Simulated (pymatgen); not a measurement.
# PbBrCl seen with X-rays and with neutrons

PbBrCl, tetragonal, space group P4/nmm (No. 129); a = 4.703 Å and c = 7.902 Å (computed by DFT). The two patterns below are simulations from the same structure, for Cu Kα₁ radiation (1.5406 Å) and neutrons of 1 Å (without magnetic scattering). The axis d doesn’t depend on the wavelength, so lines of the same planes stand at the same place.

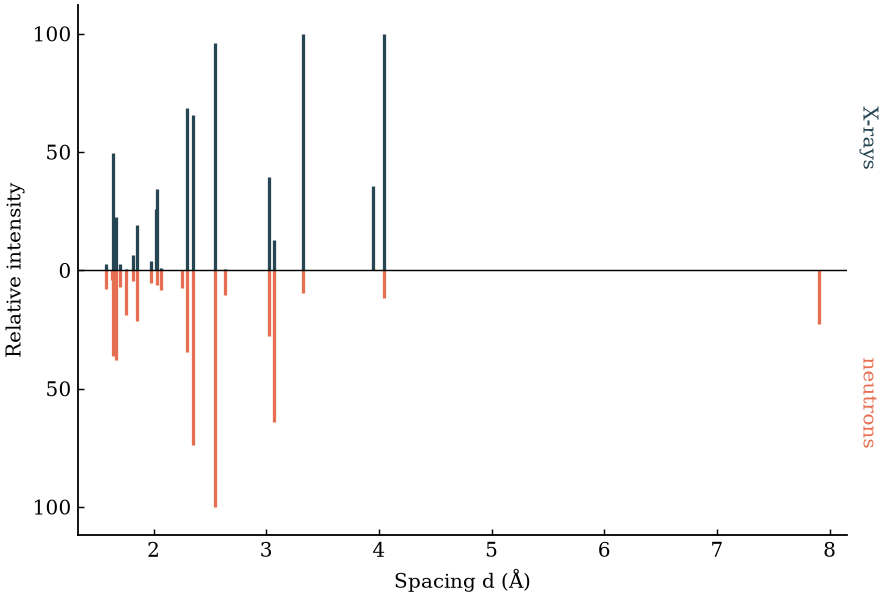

In the range that both cover, (101) (d = 4.042 Å) is the strongest line with X-rays and (112) (d = 2.544 Å) with neutrons. (111) goes from 13 % with X-rays to 64 % with neutrons. (110) goes from 100 % with X-rays to 10 % with neutrons. X-rays scatter from electrons, so Pb with 82 of them outweighs Cl with 17, and the atoms' scattering falls off towards small d. Neutrons scatter from nuclei, without such a fall-off, and with scattering lengths that have nothing to do with the number of electrons: 9.4 fm for Pb, 6.8 fm for Br and 9.6 fm for Cl. Both patterns are scaled to their strongest line in the range shown, and some weak lines are left out. The structure is taken as given: this run doesn't tell whether it is the form that the compound takes at room conditions.

Run times and hardware (pymatgen, PbBrCl), all on 1 thread of Arm Neoverse N1, shared host:

| run | wall time |
| --- | --- |
| X-ray powder pattern | 2.7 s |
| neutron powder pattern | 2.6 s |
